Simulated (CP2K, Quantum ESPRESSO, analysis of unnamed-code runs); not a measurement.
**Levels of H_i (bond centre, by O) in SnO2 (P4_2/mnm), rung by rung (CP2K)**

We place the charge-transition levels of H_i (bond centre, by O) in SnO2 (P4_2/mnm) with atom-centred orbitals, then repeat the energies at other levels of method to see what holds. Model: a cell of 72 host atoms with 1 H put in.

Calculated with CP2K 2026.2; CP2K Gaussian and plane waves DFT, PBEsol, SR-DZVP basis, GTH potentials; charged supercells in a uniform background, point-charge correction with alignment at far sites; the defect is named by its starting site, which the atom put in leaves on relaxing, at some charges or all; energies and band edges count from a defect-free reference that was run again at each level.

**Measured values to reproduce.**

“Effect of Cu F Co-doping on the Properties of AgSnO2 Contact” (2019, pmc:6679235) quotes from earlier work for SnO2, rutile (undoped SnO2, literature value): band gap (band gap of intrinsic SnO2, quoted experimental value) 3.6 eV [Literature value cited in passing in the theory part; measurement method, temperature and …].

### Step 1. Set-up

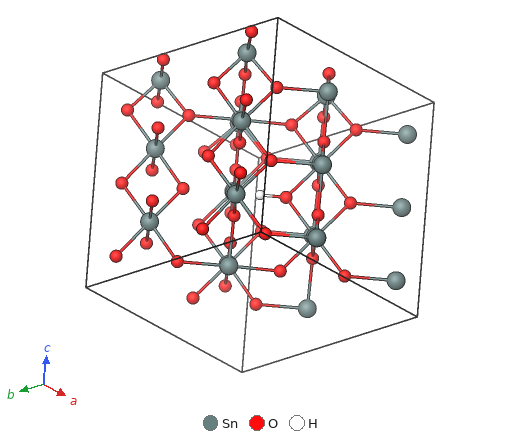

The starting structure, seen from a free direction (tin teal, oxygen red, hydrogen white).

The cell holds 73 atoms: 24 Sn, 48 O and 1 H. Cell: a = 9.530 Å, b = 9.530 Å, c = 9.622 Å, α = 90.0°, β = 90.0°, γ = 90.0°. It derives from SnO2 (space group P4_2/mnm). Nearest the centre at fractional (0.325, 0.675, 0.503): H73 at 0.00 Å, Sn25 at 1.03 Å, O28 at 1.06 Å, O30 at 2.33 Å, O29 at 2.33 Å, O36 at 2.33 Å, O35 at 2.33 Å, Sn68 at 2.87 Å.

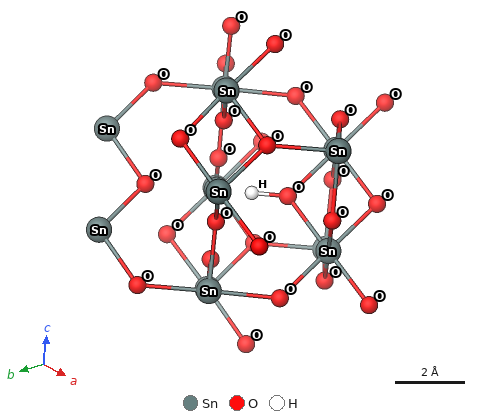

The atoms within 5 Å of the centre.

The host's dielectric constants go in as inputs: (4.78, 4.78, 4.97) for the electrons alone, (13.78, 13.78, 10.42) with the ions, from a response run on this crystal (DFPT, PBEsol, Quantum ESPRESSO) at that run's own cell.

The cell's shortest repeat is 9.5 Å.

The lattice is that of the generated start and is not relaxed at this level, so the cell is under some stress. The defect cells started from host positions that belonged to a slightly different cell and were relaxed from there (far atoms can keep part of that offset, which is not corrected); the defect-free reference was therefore run again, with its atoms relaxed in this cell from the symmetric sites after random displacements of about 0.02 Å, and all energies, band edges, site potentials and the largest displacements by state count from it. The distances above are those of the first positions.

### Step 2. Band edges

Levels are counted from the valence top, which comes from the defect-free supercell, zone centre alone; the energy of the host comes from the defect-free supercell at the defects' own k-points, so that the host's part of the sampling error cancels.

The reference run again (same program, basis, grids and k-point as the defect cells; input and log not shown here) gives a total energy of -23162.550 eV, 3.817 eV below the mismatched cell, a highest filled level at 4.792 eV and a lowest empty one at 5.567 eV on its own zero.

The gap at this level is 0.78 eV. The plane-wave run of the sampling test gives 0.91 eV with the same functional, on its own k-points and positions; whether basis, potentials, k-points or positions make the difference was not traced.

Test of the sampling: at the zone centre alone the host's energy lies 17 meV an atom above its value on a dense mesh of the primitive cell, both taken in plane waves, close enough for the relaxations, while formation energies at this sampling may be off by a tenth of an eV or more.

### Step 3. Relaxing each charge state

Each state starts from the atoms near the defect displaced at random, so that no symmetry of the ideal site is imposed. An odd electron count needs spin polarisation, and the total moment is held fixed to keep the state apart from its neighbours in spin. Charge 0 is shown in full.

The input, defect.inp:

```
&GLOBAL
  PROJECT defect
  RUN_TYPE GEO_OPT
  PRINT_LEVEL LOW
&END GLOBAL
&FORCE_EVAL
  METHOD QS
  &DFT
    BASIS_SET_FILE_NAME BASIS_MOLOPT
    POTENTIAL_FILE_NAME GTH_POTENTIALS
    UKS T
    MULTIPLICITY 2
    &MGRID
      CUTOFF 500
      REL_CUTOFF 45
      NGRIDS 5
    &END MGRID
    &QS
      METHOD GPW
      EPS_DEFAULT 1.0E-10
      EXTRAPOLATION USE_PREV_P
    &END QS
    &SCF
      SCF_GUESS ATOMIC
      EPS_SCF 1.0E-5
      MAX_SCF 150
      ADDED_MOS 16 16
      CHOLESKY OFF
      EPS_EIGVAL 1.0E-7
      &DIAGONALIZATION ON
        ALGORITHM STANDARD
      &END DIAGONALIZATION
      &MIXING ON
        METHOD BROYDEN_MIXING
        ALPHA 0.2
        BETA 1.5
        NBUFFER 8
      &END MIXING
      &SMEAR ON
        METHOD FERMI_DIRAC
        ELECTRONIC_TEMPERATURE [K] 116.045
        FIXED_MAGNETIC_MOMENT 1
      &END SMEAR
    &END SCF
    &XC
      &XC_FUNCTIONAL
        &GGA_X_PBE_SOL
        &END GGA_X_PBE_SOL
        &GGA_C_PBE_SOL
        &END GGA_C_PBE_SOL
      &END XC_FUNCTIONAL
    &END XC
    &PRINT
      &KPOINTS ON
      &END KPOINTS
      &MULLIKEN ON
        &EACH
          QS_SCF 0
          GEO_OPT 0
          CELL_OPT 0
          MD 0
        &END EACH
        ADD_LAST NUMERIC
      &END MULLIKEN
      &MO ON
        ENERGIES T
        OCCUPATION_NUMBERS T
        &EACH
          QS_SCF 0
          GEO_OPT 0
          CELL_OPT 0
          MD 0
        &END EACH
        ADD_LAST NUMERIC
      &END MO
      &E_DENSITY_CUBE ON
        STRIDE 2 2 2
        &EACH
          QS_SCF 0
          GEO_OPT 0
          CELL_OPT 0
          MD 0
        &END EACH
        ADD_LAST NUMERIC
      &END E_DENSITY_CUBE
      &V_HARTREE_CUBE ON
        STRIDE 2 2 2
        &EACH
          QS_SCF 0
          GEO_OPT 0
          CELL_OPT 0
          MD 0
        &END EACH
        ADD_LAST NUMERIC
      &END V_HARTREE_CUBE
    &END PRINT
  &END DFT
  &SUBSYS
    &CELL
      A 9.5296360000 0.0000000000 0.0000000000
      B 0.0000000000 9.5296360000 0.0000000000
      C 0.0000000000 0.0000000000 9.6224994000
      PERIODIC XYZ
    &END CELL
    &COORD
      Sn  2.3569346667 2.3731520694 1.5538799306
      Sn  -0.0424703333 -0.0460779306 -0.0973150694
      O   0.8865816667 3.8622940694 1.5423259306
      O   3.8202516667 0.8783390694 1.5418909306
      O   1.4348086667 1.4427070694 -0.0853460694
      O   3.2903126667 3.2966510694 -0.0850080694
      Sn  2.3930529621 2.3881916976 4.8004030292
      Sn  -0.0419473333 -0.0454579306 3.1826549306
      O   0.8879503373 3.9074193073 4.8041792357
      O   3.8299188306 0.8671590434 4.8697232288
      O   1.4346306667 1.4430370694 3.1946309306
      O   3.3355311532 3.3063586811 3.2082785579
      Sn  2.3573296667 2.3730230694 8.1139739306
      Sn  -0.0414393333 -0.0454719306 6.4621509306
      O   0.8856826667 3.8606980694 8.1028009306
      O   3.8200866667 0.8784050694 8.1016219306
      O   1.4330496667 1.4435660694 6.4740329306
      O   3.3252249958 3.2738543206 6.4471994282
      Sn  2.3473174218 7.1980043717 1.5887585997
      Sn  -0.0495013333 4.7801080694 -0.0966500694
      O   0.8876456667 8.6474510694 1.5422639306
      O   3.8484917030 5.6870954992 1.5718622811
      O   1.4567406667 6.2303590694 -0.0826950694
      O   3.3033746667 8.0868140694 -0.0830710694
      Sn  2.3235415659 7.1793163036 4.8504994027
      Sn  -0.0799194804 4.8109237832 3.2079760467
      O   0.9108756945 8.6772195732 4.8536076668
      O   3.8037913517 5.7000995668 4.8565345127
      O   1.4285394143 6.2304229734 3.1531985778
      O   3.2799692840 8.0650992789 3.1595220593
      Sn  2.3558700269 7.1698825060 8.1628542307
      Sn  -0.0288259329 4.8124460378 6.4318354546
      O   0.8873726667 8.6472030694 8.1016049306
      O   3.8387503337 5.7288885951 8.0723144541
      O   1.4689386803 6.2323990879 6.4307286025
      O   3.2603618603 8.1066118477 6.4682854328
      Sn  7.1771496667 2.3628770694 1.5571649306
      Sn  4.7598206667 -0.0363959306 -0.0966010694
      O   5.6770496667 3.8162930694 1.5444499306
      O   8.6613156667 0.8836410694 1.5422669306
      O   6.2421386667 1.4415660694 -0.0817510694
      O   8.0964386667 3.3019380694 -0.0814940694
      Sn  7.1772086667 2.3618560694 4.8369829306
      Sn  4.7499169580 -0.0786213040 3.1582189791
      O   5.6361606672 3.8105746515 4.7921009602
      O   8.6613746667 0.8833460694 4.8218659306
      O   6.2426436667 1.4412860694 3.1972749306
      O   8.0971056667 3.3019660694 3.1979789306
      Sn  7.1771456667 2.3617250694 8.1167169306
      Sn  4.7506943857 -0.0474466103 6.5103606552
      O   5.6740656667 3.8121930694 8.1031749306
      O   8.6614126667 0.8835420694 8.1022559306
      O   6.2427586667 1.4407480694 6.4772209306
      O   8.0963216667 3.3018730694 6.4780799306
      Sn  7.1651766667 7.1761890694 1.5555389306
      Sn  4.7726776667 4.7650420694 -0.0957230694
      O   5.6803256667 8.6490590694 1.5429559306
      O   8.6658936667 5.7181870694 1.5428659306
      O   6.2567366667 6.2318250694 -0.0847280694
      O   8.0979846667 8.0998630694 -0.0846990694
      Sn  7.1971067343 7.2105727627 4.8581773272
      Sn  4.7611253288 4.7242505631 3.2146542204
      O   5.6497465810 8.6350748527 4.7837053635
      O   8.6815016949 5.7247132617 4.8695630405
      O   6.2292512467 6.1940577263 3.1770486825
      O   8.0980766667 8.0996840694 3.1952699306
      Sn  7.1661956667 7.1770530694 8.1143819306
      Sn  4.7565808366 4.7327015343 6.5017552767
      O   5.6793596667 8.6485930694 8.1018659306
      O   8.6661416667 5.7183940694 8.1015189306
      O   6.2422568126 6.2594041625 6.5138072732
      O   8.0986716667 8.0998410694 6.4750839306
      H   3.0799172943 6.4547965932 4.7938212267
    &END COORD
    &KIND Sn
      BASIS_SET DZVP-MOLOPT-SR-GTH-q4
      POTENTIAL GTH-PBE-q4
    &END KIND
    &KIND O
      BASIS_SET DZVP-MOLOPT-SR-GTH-q6
      POTENTIAL GTH-PBE-q6
    &END KIND
    &KIND H
      BASIS_SET DZVP-MOLOPT-SR-GTH-q1
      POTENTIAL GTH-PBE-q1
    &END KIND
    &PRINT
      &ATOMIC_COORDINATES ON
      &END ATOMIC_COORDINATES
      &CELL ON
      &END CELL
    &END PRINT
  &END SUBSYS
  &PRINT
    &FORCES ON
    &END FORCES
  &END PRINT
&END FORCE_EVAL
&MOTION
  &GEO_OPT
    OPTIMIZER BFGS
    MAX_ITER 80
    MAX_FORCE [eV*angstrom^-1] 0.04
    RMS_FORCE [eV*angstrom^-1] 0.04
    MAX_DR 5.0E-2
    RMS_DR 3.0E-2
  &END GEO_OPT
  &PRINT
    &TRAJECTORY ON
    &END TRAJECTORY
    &CELL ON
    &END CELL
    &FORCES ON
    &END FORCES
    &RESTART OFF
    &END RESTART
    &RESTART_HISTORY OFF
    &END RESTART_HISTORY
  &END PRINT
&END MOTION
```

The run is started by

```
$ OMP_NUM_THREADS=1 cp2k.psmp -i defect.inp -o defect.out
```

Numbers of over 12 decimals in the logs are rounded to 6 here.

The program printed:

```text
CP2K| version string:                                       CP2K version 2026.2
 CP2K| Input file name                                                defect.inp

[...]
GLOBAL| Basis set file name                                        BASIS_MOLOPT
 GLOBAL| Potential file name                                      GTH_POTENTIALS
[...]
GLOBAL| Project name                                                     defect
 GLOBAL| Run type                                                        GEO_OPT
[...]
GLOBAL| Total number of message passing processes                             1
 GLOBAL| Number of threads for this process                                    1
[...]
CELL| Volume [angstrom^3]:                                           873.857298
 CELL| Vector a [angstrom]:       9.530     0.000     0.000   |a| =     9.529636
 CELL| Vector b [angstrom]:       0.000     9.530     0.000   |b| =     9.529636
 CELL| Vector c [angstrom]:       0.000     0.000     9.622   |c| =     9.622499
 CELL| Angle (b,c), alpha [degree]:                                    90.000000
 CELL| Angle (a,c), beta  [degree]:                                    90.000000
 CELL| Angle (a,b), gamma [degree]:                                    90.000000
 CELL| Numerically orthorhombic:                                             YES
 CELL| Periodicity                                                           XYZ

[...]
TOTAL NUMBERS AND MAXIMUM NUMBERS

  Total number of            - Atomic kinds:                                   3
                             - Atoms:                                         73
                             - Shell sets:                                    73
                             - Shells:                                       363
                             - Primitive Cartesian functions:                365
                             - Cartesian basis functions:                   1013
                             - Spherical basis functions:                    941

  Maximum angular momentum of- Orbital basis functions:                        2
                             - Local part of the GTH pseudopotential:          2
                             - Non-local part of the GTH pseudopotential:      4

 MODULE QUICKSTEP: ATOMIC COORDINATES IN ANGSTROM

   Atom Kind Element         X             Y             Z       Z(eff)     Mass
[... as in the input ...]

 SCF PARAMETERS         Density guess:                                    ATOMIC
                        --------------------------------------------------------
                        max_scf:                                             150
                        max_scf_history:                                       0
                        max_diis:                                              4
                        --------------------------------------------------------
                        eps_scf:                                        1.00E-05
                        eps_scf_history:                                0.00E+00
                        eps_diis:                                       1.00E-01
                        eps_eigval:                                     1.00E-07
                        --------------------------------------------------------
                        level_shift [a.u.]:                             0.000000
                        added MOs                                        16   16
                        --------------------------------------------------------
                        Mixing method:                            BROYDEN_MIXING
                                                charge density mixing in g-space
                        --------------------------------------------------------
                        Smear method:                                FERMI_DIRAC
                        Electronic temperature [K]:                        116.0
[...]
Spin 2

 Number of electrons:                                                        192
 Number of occupied orbitals:                                                192
 Number of molecular orbitals:                                               208

 Number of orbital functions:                                                941
 Number of independent orbital functions:                                    941

 SCF WAVEFUNCTION OPTIMIZATION

  Step     Update method    Convergence         Total energy    Change
  ------------------------------------------------------------------------------
     1 Broy./Diag. 0.20E+00     0.00002201      -851.8181588221 -8.52E+02
     2 Broy./Diag. 0.20E+00     0.00000573      -851.8182625924 -1.04E-04

  *** SCF run converged in     2 steps ***

  Electronic density on regular grids:       -384.9999999978        0.0000000022
  Core density on regular grids:              384.9999999499       -0.0000000501
  Total charge density on r-space grids:       -0.0000000479
  Total charge density g-space grids:          -0.0000000479

  Overlap energy of the core charge distribution:               1.9963e-06
  Self energy of the core charge distribution:              -2173.717009
  Core Hamiltonian energy:                                    610.279390
  Hartree energy:                                             905.944560
  Exchange-correlation energy:                               -194.325206
  Electronic entropic energy:                                  -0.000000
  Fermi energy:                                                 0.251455

  Total energy:                                              -851.818263
  Total energy (extrapolated to T->0):                       -851.818263

 MO| ALPHA EIGENVALUES AND OCCUPATION NUMBERS
 MO|
 MO|  Index      Eigenvalue [a.u.]        Eigenvalue [eV]             Occupation
 [... lower levels ...]
 MO|    184               0.149436               4.066350               1.000000
 MO|    185               0.149693               4.073367               1.000000
 MO|    186               0.152278               4.143693               1.000000
 MO|    187               0.153307               4.171703               1.000000
 MO|    188               0.154059               4.192150               1.000000
 MO|    189               0.155043               4.218923               1.000000
[...]
MO| Sum:                                                             193.000000
 MO| E(Fermi):            0.308845 a.u.          8.404089 eV
 MO| Band gap:            0.116789 a.u.          3.178002 eV

 MO| BETA EIGENVALUES AND OCCUPATION NUMBERS
 MO|
 MO|  Index      Eigenvalue [a.u.]        Eigenvalue [eV]             Occupation
 [... lower levels ...]
[...]
MO|    206               0.379982              10.339828               0.000000
 MO|    207               0.380401              10.351238               0.000000
 MO|    208               0.382405              10.405760               0.000000
 MO| Sum:                                                             192.000000
 MO| E(Fermi):            0.194065 a.u.          5.280785 eV
 MO| Band gap:            0.029265 a.u.          0.796344 eV

  Integrated spin density:                                          1.0000000000
  Integrated absolute spin density:                                 1.0507250025

 The sum of alpha and beta density is written in Cube    file format to the file:

 defect-ELECTRON_DENSITY-1_25.cube

 The spin density is written in Cube    file format to the file:

 defect-SPIN_DENSITY-1_25.cube

 !-----------------------------------------------------------------------------!
                     Mulliken Population Analysis

 #  Atom  Element  Kind  Atomic population (alpha,beta) Net charge  Spin moment
       1     Sn       1         1.198363     1.145710     1.655927     0.052653
       2     Sn       1         1.192926     1.142650     1.664424     0.050276
       3     O        2         3.416145     3.421481    -0.837626    -0.005336
       4     O        2         3.415450     3.420840    -0.836290    -0.005391
       5     O        2         3.415817     3.420902    -0.836719    -0.005084
       6     O        2         3.414697     3.420010    -0.834708    -0.005313
[...]
71     O        2         3.413714     3.419408    -0.833123    -0.005694
      72     O        2         3.417167     3.421968    -0.839136    -0.004801
      73     H        3         0.405129     0.403376     0.191495     0.001753
 # Total charge and spin      193.000000   192.000000    -0.000000     1.000000

 !-----------------------------------------------------------------------------!

 ENERGY| Total FORCE_EVAL ( QS ) energy [hartree]           -851.818263
```

Run time: 2.1 h. Hardware: 1 thread of Arm Neoverse V2, shared host; peak memory 2.9 GiB.

The trajectory file begins after the first move, so step 0 below is not the start; the moves count from the displaced start. The last entry is the final structure solved once more.

(Part 1 of 2 ends here.)

[Logs are printed without paths, hosts, clocks, repeated set-up lines and the standing remarks that a program may print on its own settings, such as how far it seeks lower states.]

[Hosts, paths, dates, database ids (printed as entryN), source tags and the programs' standing remarks are cut or masked in the printed files.]

[For some hosts the program warned that the k-mesh of the response run may be too coarse for force constants and the static dielectric constant; such warnings are not shown here.]

[Charge tables in the logs are Mulliken or Hirshfeld populations, whose sizes and signs can differ; where basis functions stand at a vacancy, SIESTA counts their charge against the missing atom's valence.]

[In relaxation paths of CP2K, step 0 can be the structure after the first move, since the trajectory file begins there, and the last row can be the final structure solved once more.]

[This study's Quantum ESPRESSO runs used version 7.5.]
